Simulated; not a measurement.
# C3H6ClFO: one molecule under many settings, part 2 of 2

Gaussian basis; the settings change from run to run. Earlier steps stand in the parts before.

## (7) B2GP-PLYP/6-31G*

Options: high accuracy.

File in.yaml:

```yaml
crystal:
  periodic: [false, false, false]
  atoms:
    - {symbol: C, position_ang: [-0.625945, -1.505389, 0.265377]}
    - {symbol: O, position_ang: [-0.690924, -0.247156, 0.918831]}
    - {symbol: C, position_ang: [-0.321803, 0.830526, 0.171280]}
    - {symbol: C, position_ang: [1.070199, 0.792029, -0.407385]}
    - {symbol: F, position_ang: [-1.210723, 0.998165, -0.860056]}
    - {symbol: Cl, position_ang: [-0.499443, 2.241896, 1.248619]}
    - {symbol: H, position_ang: [-1.145768, -1.481882, -0.695175]}
    - {symbol: H, position_ang: [-1.128505, -2.207766, 0.927266]}
    - {symbol: H, position_ang: [0.408810, -1.829561, 0.121521]}
    - {symbol: H, position_ang: [1.278484, 1.732301, -0.914190]}
    - {symbol: H, position_ang: [1.796520, 0.641717, 0.390346]}
    - {symbol: H, position_ang: [1.146097, -0.020080, -1.132331]}
basis:
  gaussian: {orbitals: "6-31G*"}
hamiltonian: {xc: {name: B2GP-PLYP}}
accuracy: high
output: {forces: true}
```

Launch:

```bash
$ dft run in.yaml --threads 4 --pin off --events-out ev --progress --plain --max-ram 10444MiB
```

The log of the run, shortened:

```text
Functional definition: B2GP-PLYP
  name "B2GP-PLYP"
  cite "Karton, Tarnopolsky, Lamère, Schatz & Martin, J. Phys. Chem. A 112, 12868 (2008) doi:10.1021/jp801805p"
  cite "Becke, Phys. Rev. A 38, 3098 (1988) doi:10.1103/PhysRevA.38.3098"
  cite "Lee, Yang & Parr, Phys. Rev. B 37, 785 (1988) doi:10.1103/PhysRevB.37.785"
[...]
2484 factors; integrals over basis functions are off by at most 3.9e-9 eV
[...]
mean field -20469.55778480 eV, -752.2423738267 hartree, gradient 1.9e-8 eV, S^2 0.000000; 0 other end points of the search recorded, 0 dependent functions left out
10 core orbitals not correlated: weight in the atoms' cores, before any rotation towards them, 1.000 or more for the frozen orbitals, at most 0.000 for the correlated occupied ones
reference -20469.55780225 eV, -752.2423744680 hartree; 19, 19 occupied and 77, 77 virtual orbitals, 2484 factors
[...]
Atom 2 at    -0.321803     0.830526     0.171280 Å, force     0.062303     0.113417    -0.049851 eV/Å
Atom 3 at     1.070199     0.792029    -0.407385 Å, force     0.141536    -0.014350    -0.055160 eV/Å
Atom 4 at    -1.210723     0.998165    -0.860056 Å, force    -0.129172     0.008686    -0.239619 eV/Å
Atom 5 at    -0.499443     2.241896     1.248619 Å, force    -0.029875     0.198182     0.151255 eV/Å
Atom 6 at    -1.145768    -1.481882    -0.695175 Å, force     0.032576     0.025461     0.046293 eV/Å
Atom 7 at    -1.128505    -2.207766     0.927266 Å, force     0.018477     0.049051    -0.006662 eV/Å
Atom 8 at     0.408810    -1.829561     0.121521 Å, force    -0.055683     0.005040     0.002801 eV/Å
Atom 9 at     1.278484     1.732301    -0.914190 Å, force     0.007373    -0.024278    -0.008797 eV/Å
Atom 10 at     1.796520     0.641717     0.390346 Å, force     0.000387    -0.007916    -0.031265 eV/Å
Atom 11 at     1.146097    -0.020080    -1.132331 Å, force     0.005430     0.040077     0.020531 eV/Å
Dipole moment:     0.364970    -0.489692    -0.263262 e Å
```

It took 25 s on 4 threads of Intel Xeon at 2.50GHz, shared host; peak memory 0.58 GiB.

Largest force 0.382 eV/Å, dipole 3.19 D.

## (8) wB97/6-31G*

Set apart from the defaults: atoms shaken by 0.03 Å, density fitting with cc-pVTZ-jkfit.

File in.yaml:

```yaml
crystal:
  periodic: [false, false, false]
  atoms:
    - {symbol: C, position_ang: [-0.616992, -1.510773, 0.260876]}
    - {symbol: O, position_ang: [-0.745882, -0.248072, 0.925741]}
    - {symbol: C, position_ang: [-0.310022, 0.779842, 0.184218]}
    - {symbol: C, position_ang: [1.056652, 0.818655, -0.451621]}
    - {symbol: F, position_ang: [-1.252293, 0.999522, -0.838861]}
    - {symbol: Cl, position_ang: [-0.493713, 2.212080, 1.244014]}
    - {symbol: H, position_ang: [-1.140290, -1.431461, -0.733971]}
    - {symbol: H, position_ang: [-1.163691, -2.214510, 0.964615]}
    - {symbol: H, position_ang: [0.393531, -1.811478, 0.080952]}
    - {symbol: H, position_ang: [1.303264, 1.736687, -0.859200]}
    - {symbol: H, position_ang: [1.821103, 0.617595, 0.369893]}
    - {symbol: H, position_ang: [1.196566, -0.033658, -1.139430]}
basis:
  gaussian: {orbitals: "6-31G*", fitting: {mean_field: cc-pVTZ-jkfit}}
hamiltonian: {xc: {name: wB97}}
output: {forces: true}
```

The command is unchanged.

The log of the run, shortened:

```text
Functional definition: wB97
  name "wB97"
  cite "Chai & Head-Gordon, J. Chem. Phys. 128, 084106 (2008) doi:10.1063/1.2834918"
  cite "Becke, J. Chem. Phys. 107, 8554 (1997) doi:10.1063/1.475007"
[...]
  # The coefficients of nought are those of the uniform gas.
[...]
      + integral(e_c_pw_opposite_spin*poly(b97_u_opposite, 1, cos1, cos2, cos3, cos4))
696 factors; integrals over basis functions are off by at most 1.5e-1 eV
696 factors; integrals over basis functions are off by at most 8.3e-7 eV
[...]
mean field -20493.12788298 eV, -753.1085589586 hartree, gradient 3.3e-5 eV, S^2 0.000000; 0 other end points of the search recorded, 0 dependent functions left out
[...]
reference -20493.12787592 eV, -753.1085586990 hartree; 29, 29 occupied and 77, 77 virtual orbitals, 696 factors
Total energy: -20493.12787592 eV, -753.1085586990 hartree
[...]
Atom 2 at    -0.310022     0.779842     0.184218 Å, force    -1.419002     2.334584    -0.694131 eV/Å
Atom 3 at     1.056652     0.818655    -0.451621 Å, force     1.196056    -3.683687     2.522689 eV/Å
Atom 4 at    -1.252293     0.999522    -0.838861 Å, force     0.510863    -0.264541     0.031328 eV/Å
Atom 5 at    -0.493713     2.212080     1.244014 Å, force     0.173487     0.105887     0.149295 eV/Å
Atom 6 at    -1.140290    -1.431461    -0.733971 Å, force     0.284967    -0.329767     0.884695 eV/Å
Atom 7 at    -1.163691    -2.214510     0.964615 Å, force     0.786207     0.546222    -1.111634 eV/Å
Atom 8 at     0.393531    -1.811478     0.080952 Å, force     1.028186    -0.232732     0.205735 eV/Å
Atom 9 at     1.303264     1.736687    -0.859200 Å, force     0.142271     2.031648    -1.209840 eV/Å
Atom 10 at     1.821103     0.617595     0.369893 Å, force    -0.874674     0.327195    -0.790639 eV/Å
Atom 11 at     1.196566    -0.033658    -1.139430 Å, force    -0.234535     0.508192    -0.225765 eV/Å
Dipole moment:     0.430402    -0.553660    -0.256831 e Å
```

Run time: 5 s. Hardware: 4 threads of Intel Xeon at 2.50GHz, shared host; peak memory 0.29 GiB.

Largest force 4.622 eV/Å, dipole 3.59 D.

## (9) revPBE/def2-mTZVPP

File in.yaml:

```yaml
crystal:
  periodic: [false, false, false]
  atoms:
    - {symbol: C, position_ang: [-0.625945, -1.505389, 0.265377]}
    - {symbol: O, position_ang: [-0.690924, -0.247156, 0.918831]}
    - {symbol: C, position_ang: [-0.321803, 0.830526, 0.171280]}
    - {symbol: C, position_ang: [1.070199, 0.792029, -0.407385]}
    - {symbol: F, position_ang: [-1.210723, 0.998165, -0.860056]}
    - {symbol: Cl, position_ang: [-0.499443, 2.241896, 1.248619]}
    - {symbol: H, position_ang: [-1.145768, -1.481882, -0.695175]}
    - {symbol: H, position_ang: [-1.128505, -2.207766, 0.927266]}
    - {symbol: H, position_ang: [0.408810, -1.829561, 0.121521]}
    - {symbol: H, position_ang: [1.278484, 1.732301, -0.914190]}
    - {symbol: H, position_ang: [1.796520, 0.641717, 0.390346]}
    - {symbol: H, position_ang: [1.146097, -0.020080, -1.132331]}
basis:
  gaussian: {orbitals: def2-mTZVPP}
hamiltonian: {xc: {name: revPBE}}
```

The command is unchanged.

The log of the run:

```text
Functional definition: revPBE
  name "revPBE"
  cite "Zhang & Yang, Phys. Rev. Lett. 80, 890 (1998) doi:10.1103/PhysRevLett.80.890"
  cite "Perdew, Burke & Ernzerhof, Phys. Rev. Lett. 77, 3865 (1996) doi:10.1103/PhysRevLett.77.3865"
  parameter kappa = 1.245
  parameter beta = 0.06672455060314922
  exchange = pbe_x(kappa = kappa, mu = beta*pi^2/3)
  correlation = pbe_c(beta = beta)
1465 factors; their error is unknown
mean field evaluation 1: about -20483.9695 eV, gradient 6.9e1 eV
mean field evaluation 2: about -20469.3960 eV, gradient 1.0e2 eV
mean field evaluation 4: about -20493.5784 eV, gradient 7.0e0 eV
mean field evaluation 8: about -20493.6562 eV, gradient 2.3e-1 eV
mean field evaluation 16: about -20493.6269 eV, gradient 1.6e-4 eV
mean field -20493.62694081 eV, -753.1268989956 hartree, gradient 3.7e-5 eV, S^2 0.000000; 0 other end points of the search recorded, 0 dependent functions left out
reference -20493.62698464 eV, -753.1269006063 hartree; 29, 29 occupied and 133, 133 virtual orbitals, 1465 factors
Total energy: -20493.62698464 eV, -753.1269006063 hartree
```

Wall time 2.5 s (4 threads of Intel Xeon at 2.50GHz, shared host).

## (10) B97M-V/aug-cc-pVDZ

Options: multiplicity 3, the search for lower states set to full.

in.yaml, as its differences from that of step 9:

```diff
@@ -16,3 +16,5 @@
 basis:
-  gaussian: {orbitals: def2-mTZVPP}
-hamiltonian: {xc: {name: revPBE}}
+  gaussian: {orbitals: aug-cc-pVDZ}
+magnetization: {spin_polarized: true, initial_magnetization: 2}
+hamiltonian: {xc: {name: B97M-V}}
+scf: {lower_state_search: full}
```

Launched as before.

The log of the run, shortened:

```text
Functional definition: B97M-V
  name "B97M-V"
  cite "Mardirossian & Head-Gordon, J. Chem. Phys. 142, 074111 (2015) doi:10.1063/1.4907719"
  cite "Becke, J. Chem. Phys. 107, 8554 (1997) doi:10.1063/1.475007"
  cite "Vydrov & Van Voorhis, J. Chem. Phys. 133, 244103 (2010) doi:10.1063/1.3521275"
  # Of w^i u^j: cxij and so on, Table III.
[...]
  gx(w, u) = cx00 + cx01*u + cx02*u^2 + (cx10 + cx11*u)*w
  gss(w, u) = css00 + css02*u^2 + css10*w + (css32*w^3 + css42*w^4)*u^2
  gos(w, u) = cos00 + cos01*u + cos03*u^3 + cos10*w + cos32*w^3*u^2
[...]
      + integral(e_c_pw_mod_opposite_spin*gos(b97_w_opposite, b97_u_opposite)) + vv10(b, c)
1766 factors; their error is unknown
[...]
mean field -20484.97698011 eV, -752.8090188030 hartree, gradient 2.3e-6 eV, S^2 2.003992; 14 other end points of the search recorded, 0 dependent functions left out
reference -20484.97708356 eV, -752.8090226046 hartree; 30, 28 occupied and 166, 168 virtual orbitals, 1766 factors
Total energy: -20484.97708356 eV, -752.8090226046 hartree
```

It took 4.6 min on 4 threads of Intel Xeon at 2.50GHz, shared host; peak memory 1.1 GiB.

⟨S²⟩ 2.004.

## (11) The runs in one table

```csv
level,charge,multiplicity,geometry,functions,energy (eV),time
revPBE/ANO-RCC-VTZP,0,1,"relaxed, point charge",268,-20538.740,12 s
LC-wPBE/def2-SVPD,0,1,relaxed,181,-20478.362,20 s
RPA/pcseg-2,0,3,relaxed,268,-20466.270,2.4 min
rPW86-PBE/pcseg-2,1,2,scaled,268,-20506.369,3.1 min
B2PLYP/cc-pVTZ-DK,0,1,"relaxed, point charge",268,-20533.628,2.3 min
B2GP-PLYP/6-31G*,0,1,relaxed,106,-20479.404,25 s
wB97/6-31G*,0,1,shaken,106,-20493.128,5 s
revPBE/def2-mTZVPP,0,1,relaxed,162,-20493.627,2.5 s
B97M-V/aug-cc-pVDZ,0,3,relaxed,196,-20484.977,4.6 min
```

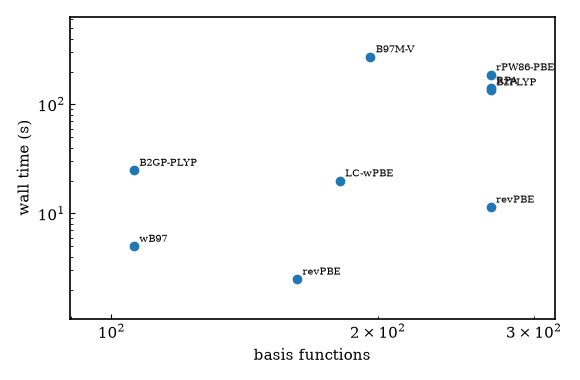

Wall time against the number of basis functions (shared host).

## (12) What came out

The summary covers parts 1 to 2.

| quantity | value |
| --- | --- |
| runs | 9 |
| quickest | revPBE/def2-mTZVPP, 2.5 s |
| slowest | B97M-V/aug-cc-pVDZ, 4.6 min |
| spread of total energies, same state and geometry | 15.3 eV |

In words: B97M-V/aug-cc-pVDZ took 109 times as long as revPBE/def2-mTZVPP. The jobs differ in tasks and options as well as level. The totals spread over 15 eV; they can't be compared across methods or bases. At the PBE0-D4/def2-TZVP geometry and in the same state, runs without warnings or point charges leave forces up to 0.38 eV/Å (B2GP-PLYP/6-31G*), against 4.6 eV/Å where the atoms were moved.
